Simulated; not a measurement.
Input of the run:

```yaml
crystal:
  lattice:
    - [1.498701984, 0.8652759939, 4.9115993454]
    - [-1.498701984, 0.8652759939, 4.9115993454]
    - [0.0, -1.7305519878, 4.9115993454]
  atoms:
    - { symbol: V, position: [0.0, 0.0, 0.0], spin: 2.0 }
    - { symbol: Ti, position: [0.5, 0.5, 0.5], spin: 1.0 }
    - { symbol: C, position: [0.746917, 0.746917, 0.746917] }
    - { symbol: C, position: [0.253083, 0.253083, 0.253083] }
hamiltonian:
  xc: pbesol
  pseudopotentials: { kind: paw }
magnetization:
  spin_polarized: true
kpoints:
  mp_grid: { grid: [10, 10, 10] }
  band_path:
    path:
      - [[0.0, 0.0, 0.0], [0.5, 0.0, 0.0], [0.5, 0.1873572238, -0.1873572238]]
      - [[0.8126427762, 0.5, 0.1873572238], [0.5, 0.5, 0.5], [0.0, 0.0, 0.0], [0.3436786119, 0.0, -0.3436786119]]
      - [[0.6563213881, 0.3436786119, 0.0], [0.5, 0.5, 0.0], [0.6563213881, 0.6563213881, 0.1873572238], [0.5, 0.5, 0.5]]
      - [[0.5, 0.0, 0.0], [0.8126427762, 0.3436786119, 0.3436786119]]
    npoints: 14
scf:
  occupations: { method: fermi_dirac, width: 0.05 }
  n_extra_bands: 10
output:
  forces: true
  stress: true
  eigenvalues: true
  fatbands: true
```

System: TiVC2, space group R-3m, 4 atoms in the primitive cell.

PBEsol, built-in PAW, collinear spin, ferromagnetic start that ends with little or no moment, no spin-orbit coupling, 10×10×10 k mesh, 420 eV cutoff, Fermi-Dirac smearing of 0.05 eV.

Predict the main features of the band structure. The path is Γ–L–B1|B–Z–Γ–X|Q–F–P1–Z|L–P.

A metal: 2 bands cross the Fermi level along this path. Bands cross the Fermi level on Γ–L, B–Z, Z–Γ, Γ–X, Q–F, P1–Z and L–P, and not on L–B1 and F–P1. At L the nearest levels lie 2.53 eV below and 0.18 eV above the Fermi level.

The PAW data sets were made with another functional. The cell is at −9 GPa in this functional. The cell comes from a database of computed structures, and whether it is the stable form of this composition wasn't checked. In reduced coordinates of the cell that was run, L is (0.5, 0, 0), B1 is (0.5, 0.187, −0.187), B is (0.813, 0.5, 0.187), Z is (0.5, 0.5, 0.5), X is (0.344, 0, −0.344), Q is (0.656, 0.344, 0), F is (0.5, 0.5, 0), P1 is (0.656, 0.656, 0.187) and P is (0.813, 0.344, 0.344).

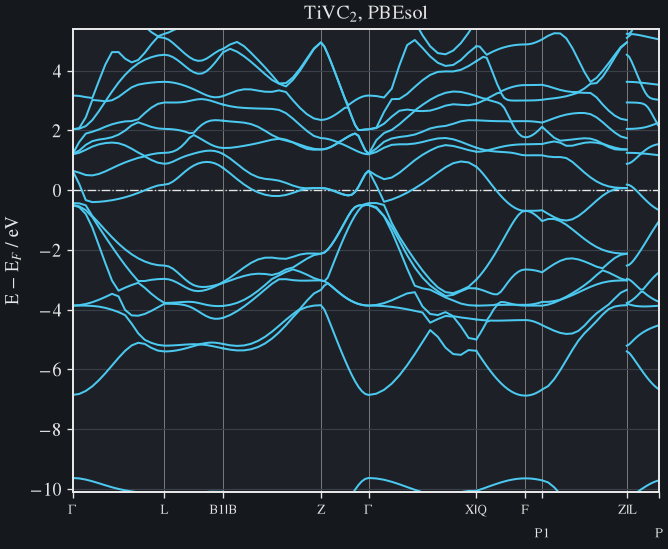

Band structure. Energies are counted from the Fermi level.

Timing: a run of the PBEsol band structure behind this (4 atoms in its input) took 19 s (wall time) on one thread of Intel Xeon at 2.3 GHz, with a peak memory of 0.55 GiB. Command: `dft run input.yaml --threads 1 --pin off --max-ram 3584MiB --backend cpu --events-out ev --progress --plain --runs-dir out`. The host was shared, and the program was a development build.
